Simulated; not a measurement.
**SrO (Fm-3m): Au_Sr, q = −1**

One charge state (−1) of a substitutional impurity in SrO (Fm-3m), run in a cell of 54 host atoms with 1 Sr taken out and 1 Au put in.

Program: an electronic-structure code. Level of theory: plane-wave PAW DFT, r2SCAN; relaxation and single points of a defect supercell at fixed charge in a uniform background. Results are calculated unless marked as measured.

### 1. Starting point

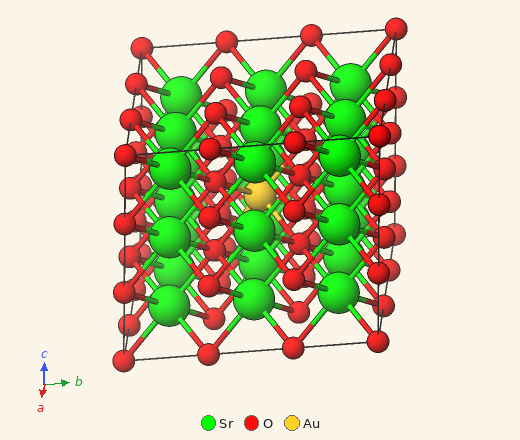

The starting structure, seen slightly off an axis (strontium green, oxygen red, gold yellow). Bonds to atoms that aren't drawn are left out. Some periodic images of atoms are drawn too.

The cell holds 54 atoms: 26 Sr, 27 O and 1 Au. Its edges and angles: a = 10.947 Å, b = 10.947 Å, c = 10.947 Å, α = 60.0°, β = 60.0°, γ = 60.0°. It derives from SrO (space group Fm-3m). Nearest the centre at fractional (0.500, 0.500, 0.500): Au27 at 0.00 Å, O30 at 2.58 Å, O36 at 2.58 Å, O52 at 2.58 Å, O48 at 2.58 Å, O46 at 2.58 Å, O34 at 2.58 Å, Sr11 at 3.65 Å. The cell carries charge −1.

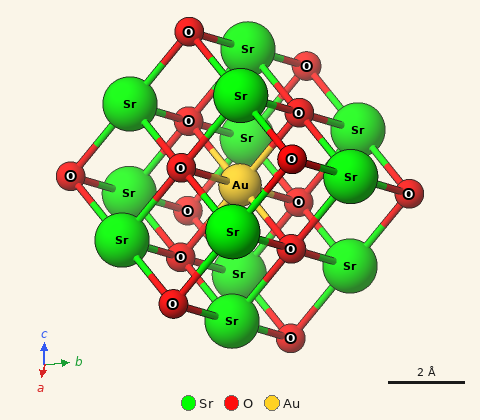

The atoms within 5 Å of the centre.

Coordinates:

```xyz
54
Lattice="0.0000 7.7404 7.7404 7.7404 0.0000 7.7404 7.7404 7.7404 0.0000" Properties=species:S:1:pos:R:3 pbc="T T T"
Sr    2.5801    2.5801    2.5801
O     0.0000    0.0000    0.0000
Sr    5.1603    5.1603    2.5801
O     2.5801    2.5801    0.0000
Sr    7.7404    7.7404    2.5801
O     5.1603    5.1603    0.0000
Sr    5.1603    2.5801    5.1603
O     2.5801    0.0000    2.5801
Sr    7.7404    5.1603    5.1603
O     5.1603    2.5801    2.5801
Sr   10.3205    7.7404    5.1603
O     7.7404    5.1603    2.5801
Sr    7.7404    2.5801    7.7404
O     5.1603    0.0000    5.1603
Sr   10.3205    5.1603    7.7404
O     7.7404    2.5801    5.1603
Sr   12.9007    7.7404    7.7404
O    10.3205    5.1603    5.1603
Sr    2.5801    5.1603    5.1603
O     0.0000    2.5801    2.5801
Sr    5.1603    7.7404    5.1603
O     2.5801    5.1603    2.5801
Sr    7.7404   10.3205    5.1603
O     5.1603    7.7404    2.5801
Sr    5.1603    5.1603    7.7404
O     2.5801    2.5801    5.1603
Au    7.7404    7.7404    7.7404
O     5.1603    5.1603    5.1603
Sr   10.3205   10.3205    7.7404
O     7.7404    7.7404    5.1603
Sr    7.7404    5.1603   10.3205
O     5.1603    2.5801    7.7404
Sr   10.3205    7.7404   10.3205
O     7.7404    5.1603    7.7404
Sr   12.9007   10.3205   10.3205
O    10.3205    7.7404    7.7404
Sr    2.5801    7.7404    7.7404
O     0.0000    5.1603    5.1603
Sr    5.1603   10.3205    7.7404
O     2.5801    7.7404    5.1603
Sr    7.7404   12.9007    7.7404
O     5.1603   10.3205    5.1603
Sr    5.1603    7.7404   10.3205
O     2.5801    5.1603    7.7404
Sr    7.7404   10.3205   10.3205
O     5.1603    7.7404    7.7404
Sr   10.3205   12.9007   10.3205
O     7.7404   10.3205    7.7404
Sr    7.7404    7.7404   12.9007
O     5.1603    5.1603   10.3205
Sr   10.3205   10.3205   12.9007
O     7.7404    7.7404   10.3205
Sr   12.9007   12.9007   12.9007
O    10.3205   10.3205   10.3205
```

The host's dielectric constants go in as inputs: 3.86 for the electrons alone, 21.43 with the ions, computed on the host (DFPT, PBEsol, on the r2SCAN cell), and a cell off the functional's own equilibrium shifts the ionic part.

The cell's shortest repeat is 10.9 Å.

### 2. Relaxation, r2SCAN

Each atom starts 0.05 Å or so off its site in a random direction: a symmetric start keeps its symmetry, and would miss off-centre moves and Jahn–Teller distortions. Forces are taken at one point at (¼, ¼, ¼). The cell holds 1 electron more than the neutral one, with a uniform background that keeps it neutral on the whole.

Contents of qm1.relax/input.yaml:

```yaml
crystal:
  lattice:
    - [0.0, 2.58013597, 2.58013597]
    - [2.58013597, 0.0, 2.58013597]
    - [2.58013597, 2.58013597, 0.0]
  atoms:
    - { symbol: Sr, position: [0.5, 0.5, 0.5] }
    - { symbol: O, position: [0.0, 0.0, 0.0] }
  supercell: [3, 3, 3]
  defects: [{ substitution: { at: 26, symbol: Au } }]
total_charge: -1
basis:
  ecutwfc: 500
  xc_grid: 2
hamiltonian:
  xc: r2scan
  pseudopotentials: { kind: paw, paw: { folder: soft_1 } }
kpoints:
  mp_grid: { grid: [1, 1, 1], shift: [0.25, 0.25, 0.25] }
scf:
  occupations: { method: fixed }
  max_iter: 80
output:
  forces: true
  charged_corrections: { epsilon: 3.86, static_epsilon: 21.43 }
relax:
  f_tol: 0.02
  max_steps: 80
  random_displacement: { amplitude: 0.05, seed: 77 }
checkpoint:
  write: "../qm1.relax.run"
  compress: false
  write_wavefunctions: true
  write_every: 100000
```

On the command line:

```sh
$ dft run input.yaml --threads 4 --pin off --max-ram 15073MiB --backend cpu --events-out ev --progress --plain --runs-dir out
```

Numbers of over 12 decimals in the logs are rounded to 6 here.

What it wrote:

```text
[... repeated set-up lines and file paths are left out, and long positions are rounded to six places ...]
Engine: dft, aarch64-unknown-linux-gnu
Pseudopotentials: kind: paw
Pseudopotential: Sr, paw, valence charge 10, recommended cutoff 500 eV (meta_gga), soft_1/Sr.paw
Pseudopotential: O, paw, valence charge 6, recommended cutoff 500 eV (meta_gga), soft_1/O.paw
Pseudopotential: Au, paw, valence charge 19, recommended cutoff 500 eV (meta_gga), soft_1/Au.paw
Functional definition: r2SCAN
  parameter k0 = 0.174
  parameter k1 = 0.065
  parameter a1 = 4.9479
  exchange = r2scan_x(k0 = k0, k1 = k1, a1 = a1)
  correlation = r2scan_c
Crystal: 54 atoms, lattice volume = 927.516 Å³
Basis set: ecut = 500 eV, 23505 PW (Γ), exchange–correlation on 160×160×160 points (8 copies of the dense FFT grid, shifted against one another)
Bands: 275, of which v1, the nominal top of the filled ones, is band 221 counted from 1 (220 counted from 0)
Symmetry: 1 space group operations
k-points: 1
Non-local potential: Sr, projectors of the file, l = 0: 3, l = 1: 2, l = 2: 2
Non-local potential: O, projectors of the file, l = 0: 2, l = 1: 2, l = 2: 1
Non-local potential: Au, projectors of the file, l = 0: 3, l = 1: 2, l = 2: 2, l = 3: 1
PAW form: soft (Blöchl's): semilocal exchange-correlation on the pseudo side does not see the compensation charge
PAW frozen core: Sr, regenerated for the run's functional (the file was generated under x = pbe(κ = 0.804, μ = 0.219515), c = pbe(β = 0.066725))
PAW frozen core: O, regenerated for the run's functional (the file was generated under x = pbe(κ = 0.804, μ = 0.219515), c = pbe(β = 0.066725))
PAW frozen core: Au, regenerated for the run's functional (the file was generated under x = pbe(κ = 0.804, μ = 0.219515), c = pbe(β = 0.066725))
PAW one-centre angular grid: Sr, 302 points (default); XC on 160 Gauss nodes
PAW one-centre angular grid: O, 302 points (default); XC on 160 Gauss nodes
PAW one-centre angular grid: Au, 590 points (default); XC on 160 Gauss nodes
Initial density: superposition of atomic densities (chi_scale 0.1, normalization cell, long waves kept (reshape's long-wave potential 0.24 eV rms))
Initial wavefunctions: pseudopotential atomic-orbital guess
Functional: x = r2scan, c = r2scan; τ floored in thin density (d = 2e-4 eV/Å³)
SCF iter   1: F=—  HF=-121082.427991 eV  |F-HF|=—  |Δ(HF+E_count)|=         —  Δρ=1.61e-1  dr2=8.42e2  dr2_τ=1.98e1  ethr=3.10e-3  ⟨swp⟩=9.0  Hψ=984  notcnv=0  defer=52
preconditioner: auto → Resta (q_TF=auto, 2.411 Å⁻¹)  ε∞=3.3  [insulator: Δε(μ)=0.053 eV  Ē_g=15.779 eV  n_scr=228 (ndim 8)  ℏωp=23.8 eV  f_vac=0.000  ε∞_Penn≈3.3]
SCF iter   2: F=—  HF=-121085.833250 eV  |F-HF|=—  |Δ(HF+E_count)|=    3.41e0  Δρ=1.07e-1  dr2=2.51e2  dr2_τ=4.48e1  ethr=3.10e-3  ⟨swp⟩=11.0  Hψ=1927  notcnv=0  defer=51
SCF iter   3: F=—  HF=-121040.095046 eV  |F-HF|=—  |Δ(HF+E_count)|=    4.57e1  Δρ=5.65e-2  dr2=5.82e1  dr2_τ=2.45e0  ethr=3.10e-3  ⟨swp⟩=14.0  Hψ=1582  notcnv=0  defer=50
SCF iter   4: F=—  HF=-121029.655369 eV  |F-HF|=—  |Δ(HF+E_count)|=    1.04e1  Δρ=3.22e-2  dr2=2.26e1  dr2_τ=6.78e-1  ethr=3.10e-3  ⟨swp⟩=5.0  Hψ=529  notcnv=0  defer=52
SCF iter   5: F=—  HF=-121024.088576 eV  |F-HF|=—  |Δ(HF+E_count)|=    5.57e0  Δρ=9.90e-3  dr2=1.54e0  dr2_τ=6.42e-2  ethr=3.10e-3  ⟨swp⟩=7.0  Hψ=537  notcnv=0  defer=51
SCF iter   6: F=—  HF=-121023.916241 eV  |F-HF|=—  |Δ(HF+E_count)|=   1.72e-1  Δρ=5.79e-3  dr2=3.49e-1  dr2_τ=2.71e-2  ethr=3.49e-4  ⟨swp⟩=5.0  Hψ=393  notcnv=0  defer=52
SCF iter   7: F=—  HF=-121023.896041 eV  |F-HF|=—  |Δ(HF+E_count)|=   2.02e-2  Δρ=4.64e-3  dr2=1.69e-1  dr2_τ=1.79e-2  ethr=7.90e-5  ⟨swp⟩=6.0  Hψ=488  notcnv=0  defer=52
SCF iter   8: F=—  HF=-121023.869601 eV  |F-HF|=—  |Δ(HF+E_count)|=   2.64e-2  Δρ=1.20e-3  dr2=2.17e-2  dr2_τ=7.56e-4  ethr=3.81e-5  ⟨swp⟩=3.0  Hψ=404  notcnv=0  defer=52
SCF iter   9: F=—  HF=-121023.865801 eV  |F-HF|=—  |Δ(HF+E_count)|=   3.80e-3  Δρ=4.95e-4  dr2=2.86e-3  dr2_τ=2.08e-4  ethr=4.91e-6  ⟨swp⟩=6.0  Hψ=459  notcnv=0  defer=52
SCF iter  10: F=—  HF=-121023.866965 eV  |F-HF|=—  |Δ(HF+E_count)|=   1.16e-3  Δρ=2.22e-4  dr2=4.46e-4  dr2_τ=3.33e-5  ethr=6.46e-7  ⟨swp⟩=4.0  Hψ=472  notcnv=0  defer=52
SCF iter  11: F=—  HF=-121023.866919 eV  |F-HF|=—  |Δ(HF+E_count)|=   4.61e-5  Δρ=6.19e-5  dr2=4.45e-5  dr2_τ=4.56e-6  ethr=1.01e-7  ⟨swp⟩=3.0  Hψ=449  notcnv=0  defer=52
SCF iter  12: F=—  HF=-121023.866917 eV  |F-HF|=—  |Δ(HF+E_count)|=   1.51e-6  Δρ=3.33e-5  dr2=1.47e-5  dr2_τ=1.05e-6  ethr=2.26e-9  ⟨swp⟩=5.0  Hψ=995  notcnv=0
SCF iter  13: F=-121023.866914 eV  HF=-121023.866914 eV  |F-HF|=1.13e-7  |Δ(HF+E_count)|=   3.03e-6  Δρ=7.79e-6  dr2=5.39e-7  dr2_τ=5.38e-8  ethr=2.26e-9  ⟨swp⟩=6.0  Hψ=896  notcnv=0
SCF 1 converged in 13 iterations: F = -121023.866914 eV  dr2 = 5.39e-7
  greatest PAW one-centre occupation: 1.001 electrons in one spin orbital (limit 2), on the Au atom at site 26 (counted from 0), in its partial waves of l = 1
relax step   1: F+E_penalty+E_count = -121023.86691432 eV  Δ(F+E_penalty+E_count) = +0.000e0 eV  max|allowed force component| = 1.546e0 eV/Å  Δτ_max = 0.0000 Å  (13 SCF iters, dr2 threshold 1.00e-5 eV, accepted)
[... the SCF cycles and remarks between the steps are left out from here to the last step ...]
relax step   2: F+E_penalty+E_count = -121024.50868467 eV  Δ(F+E_penalty+E_count) = -6.418e-1 eV  max|allowed force component| = 1.124e0 eV/Å  Δτ_max = 0.1950 Å  (7 SCF iters, dr2 threshold 1.00e-4 eV, accepted)
relax step   3: F+E_penalty+E_count = -121025.25892001 eV  Δ(F+E_penalty+E_count) = -7.502e-1 eV  max|allowed force component| = 2.323e-1 eV/Å  Δτ_max = 0.1354 Å  (7 SCF iters, dr2 threshold 7.90e-5 eV, accepted)
relax step   4: F+E_penalty+E_count = -121025.29248956 eV  Δ(F+E_penalty+E_count) = -3.357e-2 eV  max|allowed force component| = 3.991e-2 eV/Å  Δτ_max = 0.0504 Å  (7 SCF iters, dr2 threshold 3.37e-6 eV, accepted)
relax step   5: F+E_penalty+E_count = -121025.29698150 eV  Δ(F+E_penalty+E_count) = -4.492e-3 eV  max|allowed force component| = 5.770e-2 eV/Å  Δτ_max = 0.0848 Å  (9 SCF iters, accepted)
relax step   6: F+E_penalty+E_count = -121025.30346546 eV  Δ(F+E_penalty+E_count) = -6.484e-3 eV  max|allowed force component| = 1.139e-1 eV/Å  Δτ_max = 0.1994 Å  (9 SCF iters, accepted)
relax step   7: F+E_penalty+E_count = -121025.30872853 eV  Δ(F+E_penalty+E_count) = -5.263e-3 eV  max|allowed force component| = 6.358e-2 eV/Å  Δτ_max = 0.0144 Å  (5 SCF iters, dr2 threshold 1.30e-5 eV, accepted)
[...]
relax step  23: F+E_penalty+E_count = -121025.33897357 eV  Δ(F+E_penalty+E_count) = -1.844e-2 eV  max|allowed force component| = 4.763e-2 eV/Å  Δτ_max = 0.0930 Å  (7 SCF iters, dr2 threshold 6.83e-6 eV, accepted)
relax step  24: F+E_penalty+E_count = -121025.34524889 eV  Δ(F+E_penalty+E_count) = -6.275e-3 eV  max|allowed force component| = 5.142e-2 eV/Å  Δτ_max = 0.0632 Å  (7 SCF iters, dr2 threshold 7.54e-7 eV, accepted)
relax step  25: F+E_penalty+E_count = -121025.35552815 eV  Δ(F+E_penalty+E_count) = -1.028e-2 eV  max|allowed force component| = 1.686e-1 eV/Å  Δτ_max = 0.1999 Å  (8 SCF iters, dr2 threshold 8.78e-7 eV, accepted)
relax step  26: F+E_penalty+E_count = -121025.35229951 eV  Δ(F+E_penalty+E_count) = +3.229e-3 eV  max|allowed force component| = 1.110e-1 eV/Å  Δτ_max = 0.0621 Å  (6 SCF iters, dr2 threshold 2.84e-5 eV, rejected (line search))
SCF iter   1: F=—  HF=-121025.190752 eV  |F-HF|=—  |Δ(HF+E_count)|=         —  Δρ=1.97e-3  dr2=3.61e-2  dr2_τ=4.06e-1  ethr=6.14e-5  ⟨swp⟩=6.0  Hψ=694  notcnv=0  defer=52
SCF iter   2: F=—  HF=-121025.360833 eV  |F-HF|=—  |Δ(HF+E_count)|=   1.70e-1  Δρ=9.45e-4  dr2=9.21e-3  dr2_τ=7.83e-4  ethr=8.18e-6  ⟨swp⟩=4.0  Hψ=604  notcnv=0  defer=52
SCF iter   3: F=—  HF=-121025.359163 eV  |F-HF|=—  |Δ(HF+E_count)|=   1.67e-3  Δρ=3.82e-4  dr2=1.12e-3  dr2_τ=2.80e-4  ethr=2.08e-6  ⟨swp⟩=3.0  Hψ=531  notcnv=0  defer=52
SCF iter   4: F=—  HF=-121025.359188 eV  |F-HF|=—  |Δ(HF+E_count)|=   2.44e-5  Δρ=1.44e-4  dr2=1.43e-4  dr2_τ=1.60e-5  ethr=2.53e-7  ⟨swp⟩=2.0  Hψ=446  notcnv=0  defer=51
SCF iter   5: F=—  HF=-121025.359252 eV  |F-HF|=—  |Δ(HF+E_count)|=   6.40e-5  Δρ=6.77e-5  dr2=3.69e-5  dr2_τ=5.11e-6  ethr=3.24e-8  ⟨swp⟩=2.0  Hψ=445  notcnv=0  defer=50
SCF iter   6: F=—  HF=-121025.360990 eV  |F-HF|=—  |Δ(HF+E_count)|=   1.74e-3  Δρ=1.84e-5  dr2=3.66e-6  dr2_τ=3.77e-7  ethr=8.35e-9  ⟨swp⟩=2.0  Hψ=445  notcnv=0  defer=50
SCF iter   7: F=—  HF=-121025.360991 eV  |F-HF|=—  |Δ(HF+E_count)|=   3.32e-7  Δρ=9.26e-6  dr2=6.37e-7  dr2_τ=7.61e-8  ethr=8.28e-10  ⟨swp⟩=2.0  Hψ=443  notcnv=0  defer=50
SCF iter   8: F=—  HF=-121025.360991 eV  |F-HF|=—  |Δ(HF+E_count)|=   8.06e-8  Δρ=4.01e-6  dr2=1.20e-7  dr2_τ=1.73e-8  ethr=1.44e-10  ⟨swp⟩=2.0  Hψ=444  notcnv=0  defer=50
SCF iter   9: F=-121025.360991 eV  HF=-121025.360991 eV  |F-HF|=1.38e-9  |Δ(HF+E_count)|=   1.04e-8  Δρ=9.81e-7  dr2=8.34e-9  dr2_τ=5.99e-10  ethr=2.26e-11  ⟨swp⟩=5.0  Hψ=892  notcnv=0
SCF 27 converged in 9 iterations: F = -121025.360991 eV  dr2 = 8.34e-9
relax step  27: F+E_penalty+E_count = -121025.36099089 eV  Δ(F+E_penalty+E_count) = -5.463e-3 eV  max|allowed force component| = 9.874e-3 eV/Å  Δτ_max = 0.0290 Å  (9 SCF iters, accepted)
NSCF: frozen V_eff on 1 k-points
the band table was solved once a step of the walk had ended and its energy, with any forces and stress, was formed, with the checks that follow a solve (1448 applications of the Hamiltonian). They found nothing against the state; [...]
iter 1 solved again at ethr=1.91e-12 eV; its pass at ethr=3.10e-3 eV (dr2=8.43e-9 eV) is discarded
SCF iter   1: F=—  HF=-121025.360991 eV  |F-HF|=—  |Δ(HF+E_count)|=         —  Δρ=9.81e-7  dr2=8.34e-9  dr2_τ=5.98e-10  ethr=1.91e-12  ⟨swp⟩=2.0  Hψ=961  notcnv=0
SCF iter   2: F=-121025.360991 eV  HF=-121025.360991 eV  |F-HF|=5.09e-10  |Δ(HF+E_count)|=  6.26e-10  Δρ=5.08e-7  dr2=2.18e-9  dr2_τ=2.13e-10  ethr=1.89e-12  ⟨swp⟩=4.0  Hψ=665  notcnv=0
SCF 28 converged in 2 iterations: F = -121025.360991 eV  dr2 = 2.18e-9
NSCF: frozen V_eff on 1 k-points
the band table was solved once a step of the walk had ended and its energy, with any forces and stress, was formed, with the checks that follow a solve (974 applications of the Hamiltonian). They found nothing against the state; [...]
SCF converged after 2 iterations
Free energy (F): -121025.360991 eV
Harris-Foulkes:  -121025.360991 eV  (|F-HF|=5.09e-10)
Internal energy: -121025.360991 eV  (E = F + TS)
E sigma→0 (E₀):  -121025.360991 eV
Fermi energy:    7.948730 eV
--- Per-component energies (eV) ---
  E_band       = -2262.629951
  E_kinetic    = 11311.510877
  E_local      = -26607.479613  (includes V_loc(G=0)·N_el)
  E_nonlocal   = 7546.864263
  E_hartree    = 7686.467506
  E_xc         = -6475.708525
  E_vxc        = -7577.369133  (∫ρ·V_xc dr)
  E_paw        = -84705.727617  (= ΣΔE_a)
  E_vpaw       = -2747.898033  (= ΣTr[D̂ρ^β])
  E_aug_tail   = 0.007314  (compensation charges beyond the density's cutoff)
  E_vtau       = 438.799271  (kinetic-family band-sum trace: ∫τ·v_τ [+ j·A + Jᵃ·Aᵃ] dr)
  E_ewald      = -29776.459396
  E_core_change = -4.835800  (= ΣΔE_core)
  E_smearing   = -0.000000  (= −TS)
  E_closure    = -0.000000  (closes the sum)
  E_deformation_potential = -18.462180  (in the stress; not in F)
  Σ components = -121025.360991   (vs F -121025.360991, Δ=0.00e0)
--- Forces (eV/Å), atoms counted from 1 ---
  atom   1  Sr     0.00323153    -0.00010187     0.00221211
  atom   2  O      0.00173496     0.00058930     0.00196939
  [... 6 atoms left out ...]
  atom   9  Sr    -0.00020380    -0.00008662     0.00025213
  [... 1 atom left out ...]
  atom  11  Sr    -0.00113939     0.00242443    -0.00033586
  [... 3 atoms left out ...]
  atom  15  Sr     0.00187161     0.00066182     0.00216413
  [... 11 atoms left out ...]
  atom  27  Au     0.00245690    -0.00615940     0.00173079
  [... 2 atoms left out ...]
  atom  30  O      0.00140217    -0.00040576     0.00092381
  [... 3 atoms left out ...]
  atom  34  O     -0.00339149    -0.00180044    -0.00358194
  [... 1 atom left out ...]
  atom  36  O     -0.00978018     0.00238358     0.00416331
  [... 9 atoms left out ...]
  atom  46  O      0.00105377    -0.00033583     0.00124981
  [... 1 atom left out ...]
  atom  48  O     -0.00194237     0.00261811    -0.00211294
  [... 3 atoms left out ...]
  atom  52  O      0.00409167     0.00234464    -0.00859362
  [... 2 atoms left out ...]
  max |Σ_I F_I| component: 5.02e-3 eV/Å
--- Charged-cell corrections in eV (Makov–Payne, q = -1.000 e, ε = 21.430) ---
  F (periodic)     = -121025.360991  (uncorrected; the corrections below are reported, never added to it)
  E_corr1          = +0.099502  (monopole, q²α_M/2εL)
  F Makov-Payne    = -121025.261489  (F + E_corr1; no measured alignment; for a localised charge, not one spread in a band: unchecked)
  no potential alignment in this run, which stands beside a crystal: run the host's input off dft write-host-input, and read the two finished runs by dft place-levels (neither reads a slab, a wire or a sheet, whose cell leaves a vacuum)
--- Band table (eV) ---
  k-point 0: bands = ["-97.9321", "-48.8925", "-48.6657", "-48.6650", [... 267 left out ...] "15.6049", "15.6076", "15.6676", "15.6813"]
--- Relaxed structure (27 steps of the walk, 25 accepted, 0 SCFs on fresh bases) ---
  F+E_penalty+E_count = -121025.36099089 eV   max|allowed force component| = 9.874e-3 eV/Å
  atoms:
    - { symbol: Sr, position: [0.167196, 0.164294, 0.166389] }
    - { symbol: O, position: [0.000622, -0.008426, -0.000187] }
    [... 6 atoms left out ...]
    - { symbol: Sr, position: [0.174273, 0.499207, 0.500233] }
    [... 1 atom left out ...]
    - { symbol: Sr, position: [0.170102, 0.492419, 0.830167] }
    [... 3 atoms left out ...]
    - { symbol: Sr, position: [0.170068, 0.830557, 0.495946] }
    [... 11 atoms left out ...]
    - { symbol: Au, position: [0.500466, 0.587928, 0.499629] }
    [... 2 atoms left out ...]
    - { symbol: O, position: [0.319746, 0.317480, 0.680454] }
    [... 3 atoms left out ...]
    - { symbol: O, position: [0.319878, 0.678461, 0.319041] }
    [... 1 atom left out ...]
    - { symbol: O, position: [0.320545, 0.662678, 0.679842] }
    [... 9 atoms left out ...]
    - { symbol: O, position: [0.681292, 0.317490, 0.318906] }
    [... 1 atom left out ...]
    - { symbol: O, position: [0.681240, 0.317357, 0.680402] }
    [... 3 atoms left out ...]
    - { symbol: O, position: [0.680669, 0.662683, 0.319720] }
    [... 2 atoms left out ...]
```

It took 8.6 min on 4 threads of Arm Neoverse V2, shared host; peak memory 2.3 GiB; 33 min of CPU time.

(Part 1 of 2 ends here.)

[Logs are printed without paths, hosts, clocks, repeated set-up lines and the standing remarks that a program may print on its own settings, such as how far it seeks lower states.]

[Hosts, paths, dates, database ids (printed as entryN), source tags and the programs' standing remarks are cut or masked in the printed files.]

[A defect's name tells the site on which it was built; relaxed atoms can leave that site.]

[For some hosts the program warned that the k-mesh of the response run may be too coarse for force constants and the static dielectric constant; such warnings are not shown here.]
